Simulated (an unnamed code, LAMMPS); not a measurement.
# An extra electron or hole in a frame of liquid Na2CO3 from 1140 K (108 atoms)

Aim: add and remove one electron in a frame of liquid Na2CO3 from 1140 K (108 atoms), with atoms held and relaxed, and read trapping energy and localisation.

Program: the unnamed code. Level of theory: Kohn-Sham DFT, r2SCAN, PAW (set soft_2), plane waves. Results are calculated unless marked as measured.

**1. The starting structure**

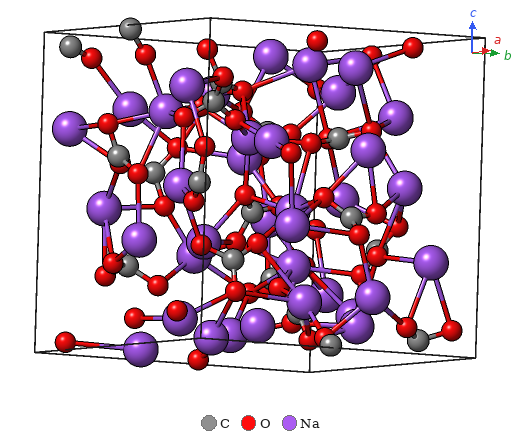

The cell as given, slightly off an axis (carbon grey, oxygen red, sodium purple). Bonds to atoms that aren't drawn are left out. Some periodic images of atoms are drawn too.

The cell holds 108 atoms: 18 C, 54 O and 36 Na. Cell: a = 11.716 Å, b = 11.716 Å, c = 11.716 Å, α = 90.0°, β = 90.0°, γ = 90.0°. 36 Na+, 18 CO3 2- placed at random, at 1.97 g/cm³; overlaps pushed apart, then 10 ps at 1540 K with harmonic planar carbonate ions with charges +1 on C and -1 on O; Joung-Cheatham ions (J. Phys. Chem. B 112, 9020 (2008)); charges of ions scaled by 0.8. Snapshot after 20 ps at 1140 K and fixed volume.

What the set-up can't give: The starting topology of bonds comes from the classical model, and needn't be the one that DFT or experiment would give. Only the Γ point is sampled, in a cell whose shortest periodic width is 12 Å. The liquid is relaxed first, so the results are those of a frozen frame at zero temperature.

**2. Single point at the start**

The forces at the start show how far the geometry lies from a minimum of this functional.

input.yaml reads:

```yaml
crystal:
  lattice:
    - [11.71575, 0.0, 0.0]
    - [0.0, 11.71575, 0.0]
    - [0.0, 0.0, 11.71575]
  atoms:
    - { symbol: C, position: [0.31955, 0.09018, 0.60437] }
    - { symbol: O, position: [0.40874, 0.10946, 0.54656] }
    - { symbol: O, position: [0.32669, 0.04444, 0.70223] }
    - { symbol: O, position: [0.23659, 0.14754, 0.58867] }
    - { symbol: C, position: [0.5722, 0.88849, 0.34705] }
    - { symbol: O, position: [0.56732, 0.96339, 0.42737] }
    - { symbol: O, position: [0.49502, 0.87974, 0.27438] }
    - { symbol: O, position: [0.66225, 0.83492, 0.32261] }
    - { symbol: C, position: [0.88152, 0.60498, 0.41878] }
    - { symbol: O, position: [0.85886, 0.70803, 0.43906] }
    - { symbol: O, position: [0.81621, 0.54184, 0.48089] }
    - { symbol: O, position: [0.97588, 0.57783, 0.35933] }
    - { symbol: C, position: [0.67984, 0.21316, 0.76673] }
    - { symbol: O, position: [0.6563, 0.30747, 0.71607] }
    - { symbol: O, position: [0.6392, 0.13161, 0.71416] }
    - { symbol: O, position: [0.76233, 0.19517, 0.83839] }
    - { symbol: C, position: [0.68378, 0.29855, 0.27794] }
    - { symbol: O, position: [0.63011, 0.21379, 0.32052] }
    - { symbol: O, position: [0.71558, 0.29211, 0.17705] }
    - { symbol: O, position: [0.67197, 0.39249, 0.33518] }
    - { symbol: C, position: [0.37289, 0.42354, 0.85245] }
    - { symbol: O, position: [0.36802, 0.35429, 0.77475] }
    - { symbol: O, position: [0.36076, 0.37651, 0.95465] }
    - { symbol: O, position: [0.34156, 0.52063, 0.83309] }
    - { symbol: C, position: [0.56555, 0.73939, 0.6888] }
    - { symbol: O, position: [0.46397, 0.76364, 0.69395] }
    - { symbol: O, position: [0.65028, 0.80742, 0.71194] }
    - { symbol: O, position: [0.58117, 0.63137, 0.66614] }
    - { symbol: C, position: [0.81595, 0.90078, 0.05665] }
    - { symbol: O, position: [0.74789, 0.88967, 0.97357] }
    - { symbol: O, position: [0.84648, 0.00314, 0.09257] }
    - { symbol: O, position: [0.88078, 0.81845, 0.08974] }
    - { symbol: C, position: [0.13647, 0.77117, 0.27114] }
    - { symbol: O, position: [0.16158, 0.67366, 0.21971] }
    - { symbol: O, position: [0.21572, 0.84183, 0.31099] }
    - { symbol: O, position: [0.04597, 0.81213, 0.24626] }
    - { symbol: C, position: [0.47767, 0.02463, 0.99014] }
    - { symbol: O, position: [0.48666, 0.06658, 0.08915] }
    - { symbol: O, position: [0.44698, 0.10057, 0.91599] }
    - { symbol: O, position: [0.46547, 0.91117, 0.9617] }
    - { symbol: C, position: [0.37817, 0.54758, 0.45561] }
    - { symbol: O, position: [0.32642, 0.52115, 0.36193] }
    - { symbol: O, position: [0.37572, 0.64744, 0.48008] }
    - { symbol: O, position: [0.44538, 0.47875, 0.50115] }
    - { symbol: C, position: [0.0886, 0.35962, 0.57919] }
    - { symbol: O, position: [0.99311, 0.3114, 0.59813] }
    - { symbol: O, position: [0.11692, 0.38411, 0.47587] }
    - { symbol: O, position: [0.12562, 0.42029, 0.6594] }
    - { symbol: C, position: [0.09705, 0.03836, 0.95247] }
    - { symbol: O, position: [0.04566, 0.97175, 0.87951] }
    - { symbol: O, position: [0.07406, 0.13011, 0.92363] }
    - { symbol: O, position: [0.16773, 0.00948, 0.02482] }
    - { symbol: C, position: [0.93394, 0.01739, 0.49109] }
    - { symbol: O, position: [0.02481, 0.99228, 0.44422] }
    - { symbol: O, position: [0.94685, 0.02471, 0.60246] }
    - { symbol: O, position: [0.84498, 0.05254, 0.43834] }
    - { symbol: C, position: [0.96918, 0.49147, 0.00976] }
    - { symbol: O, position: [0.87973, 0.52229, 0.03904] }
    - { symbol: O, position: [0.06754, 0.55391, 0.00878] }
    - { symbol: O, position: [0.9754, 0.40498, 0.95451] }
    - { symbol: C, position: [0.09781, 0.76323, 0.73065] }
    - { symbol: O, position: [0.0615, 0.68974, 0.7906] }
    - { symbol: O, position: [0.02852, 0.77712, 0.66196] }
    - { symbol: O, position: [0.20385, 0.7832, 0.72109] }
    - { symbol: C, position: [0.15061, 0.23708, 0.27817] }
    - { symbol: O, position: [0.05362, 0.21519, 0.25026] }
    - { symbol: O, position: [0.21662, 0.1438, 0.278] }
    - { symbol: O, position: [0.20783, 0.31512, 0.21928] }
    - { symbol: C, position: [0.53167, 0.63203, 0.13731] }
    - { symbol: O, position: [0.54923, 0.54855, 0.21147] }
    - { symbol: O, position: [0.43926, 0.66655, 0.11382] }
    - { symbol: O, position: [0.59761, 0.63603, 0.05184] }
    - { symbol: Na, position: [0.82576, 0.34025, 0.64438] }
    - { symbol: Na, position: [0.13758, 0.48546, 0.32549] }
    - { symbol: Na, position: [0.38432, 0.69838, 0.29422] }
    - { symbol: Na, position: [0.05673, 0.79822, 0.46022] }
    - { symbol: Na, position: [0.56519, 0.82641, 0.10727] }
    - { symbol: Na, position: [0.39772, 0.85828, 0.51138] }
    [... 24 atom lines left out ...]
    - { symbol: Na, position: [0.26746, 0.57955, 0.63179] }
    - { symbol: Na, position: [0.50305, 0.45071, 0.67592] }
    - { symbol: Na, position: [0.7426, 0.68764, 0.89767] }
    - { symbol: Na, position: [0.74774, 0.87572, 0.53327] }
    - { symbol: Na, position: [0.65357, 0.11943, 0.4994] }
    - { symbol: Na, position: [0.40544, 0.12316, 0.34104] }
kpoints:
  mp_grid: { grid: [1, 1, 1] }
hamiltonian:
  xc: r2scan
scf:
  occupations: { method: fixed }
output:
  forces: true
```

Launch:

```bash
$ dft run input.yaml --threads 8 --pin off --max-ram 15872MiB --backend cpu --events-out ev --progress --plain --runs-dir out
```

Numbers of over 12 decimals in the logs are rounded to 6 here.

The log of the run:

```text
[...]
Pseudopotentials: kind: paw
Pseudopotential: C, paw, valence charge 4, recommended cutoff 500 eV (meta_gga), C.paw
Pseudopotential: O, paw, valence charge 6, recommended cutoff 500 eV (meta_gga), O.paw
Pseudopotential: Na, paw, valence charge 9, recommended cutoff 500 eV (meta_gga), Na.paw
[... 6 lines on functional and potentials left out ...]
Crystal: 108 atoms, lattice volume = 1608.090 Å³
Basis set: ecut = 500 eV, 40747 PW (Γ), exchange–correlation on 360×360×360 points (64 copies of the dense FFT grid, shifted against one another)
Bands: 468, of which v1, the nominal top of the filled ones, is band 360 counted from 1 (359 counted from 0)
Symmetry: 1 space group operations
Space group: P1 (ITA 1), of the structure as read, at distance tolerance 1.2e-4 Å
k-points: 1
[... 10 lines on functional and potentials left out ...]
Initial density: superposition of atomic densities (neutral atoms: chi_scale 0, normalization atom), corrected by the library's trained network
Initial wavefunctions: pseudopotential atomic-orbital guess
[...]
SCF iter   1: F=—  HF=-88847.845080 eV  |F-HF|=—  |Δ(HF+E_count)|=         —  Δρ=1.04e-2  dr2=1.60e0  dr2_τ=1.10e1  ethr=1.77e-3  ⟨swp⟩=5.0  Hψ=1422  notcnv=0  defer=106
preconditioner: auto → Resta (q_TF=auto, 2.386 Å⁻¹)  ε∞=2.2  [insulator: Δε(μ)=2.287 eV  Ē_g=21.481 eV  n_scr=364 (ndim 8)  ℏωp=23.6 eV  f_vac=0.268  ε∞_Penn≈2.2]
[...]
SCF iter  10: F=—  HF=-88849.184416 eV  |F-HF|=—  |Δ(HF+E_count)|=   4.85e-7  Δρ=3.68e-6  dr2=2.06e-7  dr2_τ=2.62e-8  ethr=1.39e-11  ⟨swp⟩=5.0  Hψ=1613  notcnv=0
SCF iter  11: F=-88849.184416 eV  HF=-88849.184416 eV  |F-HF|=1.05e-8  |Δ(HF+E_count)|=   4.80e-8  Δρ=7.91e-7  dr2=1.13e-8  dr2_τ=1.37e-9  ethr=1.39e-11  ⟨swp⟩=5.0  Hψ=1344  notcnv=0
SCF 1 converged in 11 iterations: F = -88849.184416 eV  dr2 = 1.13e-8
[...]
SCF converged after 11 iterations
Free energy (F): -88849.184416 eV
Harris-Foulkes:  -88849.184416 eV  (|F-HF|=1.05e-8)
Internal energy: -88849.184416 eV  (E = F + TS)
E sigma→0 (E₀):  -88849.184416 eV
Fermi energy:    3.069033 eV
--- Per-component energies (eV) ---
[...]
Σ components = -88849.184416   (vs F -88849.184416, Δ=0.00e0)
--- Forces (eV/Å), atoms counted from 1 ---
  atom   1  C      3.58439209     1.45425385     1.50486258
  atom   2  O      1.88259470    -1.14207901    -1.84525372
  atom   3  O      0.44368255    -3.53236214     2.48916604
  atom   4  O     -7.28730065     3.10164043    -2.35532011
[...]
atom 108  Na     0.37723665    -0.95910422     0.63439019
  max |Σ_I F_I| component: 8.53e-4 eV/Å
```

The job ended after 55 s (8 threads of Arm Neoverse N1, shared host; peak memory 4.6 GiB).

The r.m.s. force at the start is 2.6 eV/Å.

**3. Relaxation**

The atoms are relaxed in the fixed cell, aiming at the force tolerance of the input.

input.yaml reads:

```yaml
crystal:
  lattice:
    - [11.71575, 0.0, 0.0]
    - [0.0, 11.71575, 0.0]
    - [0.0, 0.0, 11.71575]
  atoms:
    [... the 108 atom lines of step 2 ...]
kpoints:
  mp_grid: { grid: [1, 1, 1] }
hamiltonian:
  xc: r2scan
scf:
  occupations: { method: fixed }
output:
  forces: true
relax:
  f_tol: 0.06
  max_steps: 150
```

The log of the run:

```text
[...]
Crystal: 108 atoms, lattice volume = 1608.090 Å³
Basis set: ecut = 500 eV, 40747 PW (Γ), exchange–correlation on 360×360×360 points (64 copies of the dense FFT grid, shifted against one another)
Bands: 468, of which v1, the nominal top of the filled ones, is band 360 counted from 1 (359 counted from 0)
Symmetry: 1 space group operations
[...]
k-points: 1
[...]
SCF iter   1: F=—  HF=-88847.845080 eV  |F-HF|=—  |Δ(HF+E_count)|=         —  Δρ=1.04e-2  dr2=1.60e0  dr2_τ=1.10e1  ethr=1.77e-3  ⟨swp⟩=5.0  Hψ=1422  notcnv=0  defer=106
[...]
SCF iter   8: F=-88849.184415 eV  HF=-88849.184413 eV  |F-HF|=2.08e-6  |Δ(HF+E_count)|=   9.32e-6  Δρ=1.30e-5  dr2=2.87e-6  dr2_τ=3.79e-7  ethr=2.79e-9  ⟨swp⟩=4.0  Hψ=1150  notcnv=0
SCF 1 converged in 8 iterations: F = -88849.184415 eV  dr2 = 2.87e-6
[...]
relax step   1: F+E_penalty+E_count = -88849.18441507 eV  Δ(F+E_penalty+E_count) = +0.000e0 eV  max|allowed force component| = 1.276e1 eV/Å  Δτ_max = 0.0000 Å  (8 SCF iters, dr2 threshold 9.00e-5 eV, accepted)
[...]
relax step   2: F+E_penalty+E_count = -88864.29857808 eV  Δ(F+E_penalty+E_count) = -1.511e1 eV  max|allowed force component| = 4.296e0 eV/Å  Δτ_max = 0.1948 Å  (7 SCF iters, dr2 threshold 1.00e-4 eV, accepted)
[...]
relax step   3: F+E_penalty+E_count = -88867.56409957 eV  Δ(F+E_penalty+E_count) = -3.266e0 eV  max|allowed force component| = 2.574e0 eV/Å  Δτ_max = 0.1994 Å  (7 SCF iters, dr2 threshold 1.00e-4 eV, accepted)
relax step   4: F+E_penalty+E_count = -88870.28215789 eV  Δ(F+E_penalty+E_count) = -2.718e0 eV  max|allowed force component| = 2.422e0 eV/Å  Δτ_max = 0.1986 Å  (7 SCF iters, dr2 threshold 1.00e-4 eV, accepted)
relax step   5: F+E_penalty+E_count = -88872.09106868 eV  Δ(F+E_penalty+E_count) = -1.809e0 eV  max|allowed force component| = 1.813e0 eV/Å  Δτ_max = 0.1957 Å  (7 SCF iters, dr2 threshold 1.00e-4 eV, accepted)
relax step   6: F+E_penalty+E_count = -88873.11736758 eV  Δ(F+E_penalty+E_count) = -1.026e0 eV  max|allowed force component| = 1.448e0 eV/Å  Δτ_max = 0.1949 Å  (7 SCF iters, dr2 threshold 1.00e-4 eV, accepted)
relax step   7: F+E_penalty+E_count = -88873.97597054 eV  Δ(F+E_penalty+E_count) = -8.586e-1 eV  max|allowed force component| = 9.486e-1 eV/Å  Δτ_max = 0.2000 Å  (7 SCF iters, dr2 threshold 1.00e-4 eV, accepted)
relax step   8: F+E_penalty+E_count = -88874.63598186 eV  Δ(F+E_penalty+E_count) = -6.600e-1 eV  max|allowed force component| = 4.404e-1 eV/Å  Δτ_max = 0.1951 Å  (7 SCF iters, dr2 threshold 1.00e-4 eV, accepted)
relax step   9: F+E_penalty+E_count = -88875.04831625 eV  Δ(F+E_penalty+E_count) = -4.123e-1 eV  max|allowed force component| = 8.840e-1 eV/Å  Δτ_max = 0.1951 Å  (7 SCF iters, dr2 threshold 4.18e-5 eV, accepted)
relax step  10: F+E_penalty+E_count = -88875.39228545 eV  Δ(F+E_penalty+E_count) = -3.440e-1 eV  max|allowed force component| = 8.207e-1 eV/Å  Δτ_max = 0.2000 Å  (7 SCF iters, dr2 threshold 1.00e-4 eV, accepted)
relax step  11: F+E_penalty+E_count = -88875.70390824 eV  Δ(F+E_penalty+E_count) = -3.116e-1 eV  max|allowed force component| = 6.290e-1 eV/Å  Δτ_max = 0.1945 Å  (7 SCF iters, dr2 threshold 1.00e-4 eV, accepted)
relax step  12: F+E_penalty+E_count = -88875.89350405 eV  Δ(F+E_penalty+E_count) = -1.896e-1 eV  max|allowed force component| = 7.358e-1 eV/Å  Δτ_max = 0.2000 Å  (7 SCF iters, dr2 threshold 1.00e-4 eV, accepted)
relax step  13: F+E_penalty+E_count = -88876.10103532 eV  Δ(F+E_penalty+E_count) = -2.075e-1 eV  max|allowed force component| = 4.310e-1 eV/Å  Δτ_max = 0.1955 Å  (7 SCF iters, dr2 threshold 1.00e-4 eV, accepted)
relax step  14: F+E_penalty+E_count = -88876.33512155 eV  Δ(F+E_penalty+E_count) = -2.341e-1 eV  max|allowed force component| = 3.077e-1 eV/Å  Δτ_max = 0.2000 Å  (7 SCF iters, dr2 threshold 6.37e-5 eV, accepted)
relax step  15: F+E_penalty+E_count = -88876.50804088 eV  Δ(F+E_penalty+E_count) = -1.729e-1 eV  max|allowed force component| = 5.655e-1 eV/Å  Δτ_max = 0.1958 Å  (7 SCF iters, dr2 threshold 3.25e-5 eV, accepted)
relax step  16: F+E_penalty+E_count = -88876.64925928 eV  Δ(F+E_penalty+E_count) = -1.412e-1 eV  max|allowed force component| = 4.942e-1 eV/Å  Δτ_max = 0.2000 Å  (7 SCF iters, dr2 threshold 1.00e-4 eV, accepted)
relax step  17: F+E_penalty+E_count = -88876.75766870 eV  Δ(F+E_penalty+E_count) = -1.084e-1 eV  max|allowed force component| = 3.975e-1 eV/Å  Δτ_max = 0.1988 Å  (7 SCF iters, dr2 threshold 1.00e-4 eV, accepted)
relax step  18: F+E_penalty+E_count = -88876.87506052 eV  Δ(F+E_penalty+E_count) = -1.174e-1 eV  max|allowed force component| = 1.511e-1 eV/Å  Δτ_max = 0.2000 Å  (7 SCF iters, dr2 threshold 1.00e-4 eV, accepted)
relax step  19: F+E_penalty+E_count = -88876.91080067 eV  Δ(F+E_penalty+E_count) = -3.574e-2 eV  max|allowed force component| = 7.623e-1 eV/Å  Δτ_max = 0.1990 Å  (10 SCF iters, accepted)
relax step  20: F+E_penalty+E_count = -88876.93678701 eV  Δ(F+E_penalty+E_count) = -2.599e-2 eV  max|allowed force component| = 7.218e-1 eV/Å  Δτ_max = 0.0884 Å  (7 SCF iters, dr2 threshold 8.40e-5 eV, accepted)
[...]
relax step  44: F+E_penalty+E_count = -88878.35738488 eV  Δ(F+E_penalty+E_count) = -4.210e-2 eV  max|allowed force component| = 2.407e-1 eV/Å  Δτ_max = 0.1945 Å  (9 SCF iters, accepted)
[...]
relax step  46: F+E_penalty+E_count = -88878.42003366 eV  Δ(F+E_penalty+E_count) = -4.959e-3 eV  max|allowed force component| = 3.065e-1 eV/Å  Δτ_max = 0.1704 Å  (10 SCF iters, accepted)
relax step  47: F+E_penalty+E_count = -88878.43683574 eV  Δ(F+E_penalty+E_count) = -1.680e-2 eV  max|allowed force component| = 1.167e-1 eV/Å  Δτ_max = 0.0483 Å  (6 SCF iters, dr2 threshold 1.97e-5 eV, accepted)
relax step  48: F+E_penalty+E_count = -88878.46263732 eV  Δ(F+E_penalty+E_count) = -2.580e-2 eV  max|allowed force component| = 6.740e-2 eV/Å  Δτ_max = 0.2000 Å  (10 SCF iters, accepted)
relax step  49: F+E_penalty+E_count = -88878.46721159 eV  Δ(F+E_penalty+E_count) = -4.574e-3 eV  max|allowed force component| = 7.822e-2 eV/Å  Δτ_max = 0.0335 Å  (8 SCF iters, accepted)
relax step  50: F+E_penalty+E_count = -88878.46389775 eV  Δ(F+E_penalty+E_count) = +3.314e-3 eV  max|allowed force component| = 5.139e-1 eV/Å  Δτ_max = 0.1951 Å  (10 SCF iters, rejected (line search))
relax step  51: F+E_penalty+E_count = -88878.48002461 eV  Δ(F+E_penalty+E_count) = -1.281e-2 eV  max|allowed force component| = 3.574e-2 eV/Å  Δτ_max = 0.0975 Å  (9 SCF iters, accepted)
relax step  52: F+E_penalty+E_count = -88878.48759149 eV  Δ(F+E_penalty+E_count) = -7.567e-3 eV  max|allowed force component| = 2.096e-1 eV/Å  Δτ_max = 0.0975 Å  (9 SCF iters, accepted)
relax step  53: F+E_penalty+E_count = -88878.49002114 eV  Δ(F+E_penalty+E_count) = -2.430e-3 eV  max|allowed force component| = 2.899e-1 eV/Å  Δτ_max = 0.0486 Å  (7 SCF iters, dr2 threshold 9.17e-6 eV, accepted)
relax step  54: F+E_penalty+E_count = -88878.49522819 eV  Δ(F+E_penalty+E_count) = -5.207e-3 eV  max|allowed force component| = 2.410e-1 eV/Å  Δτ_max = 0.0278 Å  (5 SCF iters, dr2 threshold 8.41e-5 eV, accepted)
relax step  55: F+E_penalty+E_count = -88878.51484008 eV  Δ(F+E_penalty+E_count) = -1.961e-2 eV  max|allowed force component| = 1.635e-1 eV/Å  Δτ_max = 0.2000 Å  (7 SCF iters, dr2 threshold 4.01e-5 eV, accepted)
relax step  56: F+E_penalty+E_count = -88878.50432422 eV  Δ(F+E_penalty+E_count) = +1.052e-2 eV  max|allowed force component| = 9.251e-1 eV/Å  Δτ_max = 0.1920 Å  (7 SCF iters, dr2 threshold 1.23e-5 eV, rejected (line search))
relax step  57: F+E_penalty+E_count = -88878.53471403 eV  Δ(F+E_penalty+E_count) = -1.987e-2 eV  max|allowed force component| = 1.536e-1 eV/Å  Δτ_max = 0.0960 Å  (9 SCF iters, accepted)
relax step  58: F+E_penalty+E_count = -88878.55244770 eV  Δ(F+E_penalty+E_count) = -1.773e-2 eV  max|allowed force component| = 3.166e-1 eV/Å  Δτ_max = 0.0992 Å  (7 SCF iters, dr2 threshold 1.09e-5 eV, accepted)
relax step  59: F+E_penalty+E_count = -88878.56418628 eV  Δ(F+E_penalty+E_count) = -1.174e-2 eV  max|allowed force component| = 6.807e-1 eV/Å  Δτ_max = 0.1474 Å  (6 SCF iters, dr2 threshold 8.85e-5 eV, accepted)
relax step  60: F+E_penalty+E_count = -88878.60828597 eV  Δ(F+E_penalty+E_count) = -4.410e-2 eV  max|allowed force component| = 6.653e-2 eV/Å  Δτ_max = 0.1494 Å  (7 SCF iters, dr2 threshold 1.00e-4 eV, accepted)
relax step  61: F+E_penalty+E_count = -88878.60764866 eV  Δ(F+E_penalty+E_count) = +6.373e-4 eV  max|allowed force component| = 2.769e-1 eV/Å  Δτ_max = 0.0943 Å  (9 SCF iters, rejected (line search))
relax step  62: F+E_penalty+E_count = -88878.61521337 eV  Δ(F+E_penalty+E_count) = -6.927e-3 eV  max|allowed force component| = 6.979e-2 eV/Å  Δτ_max = 0.0471 Å  (9 SCF iters, accepted)
relax step  63: F+E_penalty+E_count = -88878.61572933 eV  Δ(F+E_penalty+E_count) = -5.160e-4 eV  max|allowed force component| = 2.414e-1 eV/Å  Δτ_max = 0.0648 Å  (9 SCF iters, accepted)
relax step  64: F+E_penalty+E_count = -88878.61844460 eV  Δ(F+E_penalty+E_count) = -2.715e-3 eV  max|allowed force component| = 1.105e-1 eV/Å  Δτ_max = 0.0136 Å  (4 SCF iters, dr2 threshold 5.83e-5 eV, accepted)
[...]
relax step  65: F+E_penalty+E_count = -88878.61996928 eV  Δ(F+E_penalty+E_count) = -1.525e-3 eV  max|allowed force component| = 1.318e-2 eV/Å  Δτ_max = 0.0332 Å  (8 SCF iters, accepted)
[...]
SCF iter   2: F=-88878.619969 eV  HF=-88878.619969 eV  |F-HF|=1.37e-8  |Δ(HF+E_count)|=   7.54e-9  Δρ=9.15e-7  dr2=1.56e-8  dr2_τ=2.96e-9  ethr=1.20e-11  ⟨swp⟩=4.0  Hψ=1257  notcnv=0
SCF 66 converged in 2 iterations: F = -88878.619969 eV  dr2 = 1.56e-8
SCF converged after 2 iterations
Free energy (F): -88878.619969 eV
[...]
Internal energy: -88878.619969 eV  (E = F + TS)
E sigma→0 (E₀):  -88878.619969 eV
Fermi energy:    1.618797 eV
[...]
--- Forces (eV/Å), atoms counted from 1 ---
  atom   1  C      0.01282560    -0.01227273    -0.00198704
  atom   2  O     -0.00064367     0.00730632     0.00005223
  atom   3  O     -0.00357871     0.00167358     0.00160428
  atom   4  O     -0.00900517     0.00475792     0.00165631
  atom   5  C      0.00015280     0.00588205     0.00189539
  atom   6  O      0.00068567     0.00014826    -0.00115983
  atom   7  O     -0.00755319     0.00052489    -0.00033309
  atom   8  O      0.00214081    -0.00005801    -0.00100905
  atom   9  C     -0.00370724    -0.00736165     0.01317545
  atom  10  O      0.00217790     0.00061375    -0.00073667
  atom  11  O      0.00468102     0.00204481    -0.00922881
  atom  12  O      0.00404647    -0.00357624    -0.00328532
  atom  13  C      0.00081671     0.01023296    -0.00308108
  atom  14  O      0.00335743    -0.00090860    -0.00075731
[...]
atom 107  Na     0.00183951     0.00189909     0.00410638
  atom 108  Na    -0.00237730    -0.00112644     0.00503510
  max |Σ_I F_I| component: 3.02e-4 eV/Å
--- Relaxed structure (65 steps of the walk, 61 accepted, 0 SCFs on fresh bases) ---
  F+E_penalty+E_count = -88878.61996928 eV   max|allowed force component| = 1.318e-2 eV/Å
  atoms:
    - { symbol: C, position: [0.309574, 0.055619, 0.640532] }
    - { symbol: O, position: [0.409551, 0.091198, 0.611683] }
    - { symbol: O, position: [0.295019, -0.050776, 0.667409] }
    - { symbol: O, position: [0.223120, 0.123510, 0.643077] }
[...]
- { symbol: Na, position: [0.431686, 0.117943, 0.415294] }
```

Elapsed: 44 min, on 8 threads; peak memory 4.6 GiB; 5.7 h of CPU time.

The relaxation converged after 65 steps, 29.4 eV below its start, with a largest force component of 0.013 eV/Å.

(Continued in part 2 of 3.)

[Logs are printed without paths, hosts, clocks, repeated set-up lines and the standing remarks that a program may print on its own settings, such as how far it seeks lower states.]

[Hosts, paths, dates, database ids (printed as entryN), source tags and the programs' standing remarks are cut or masked in the printed files.]
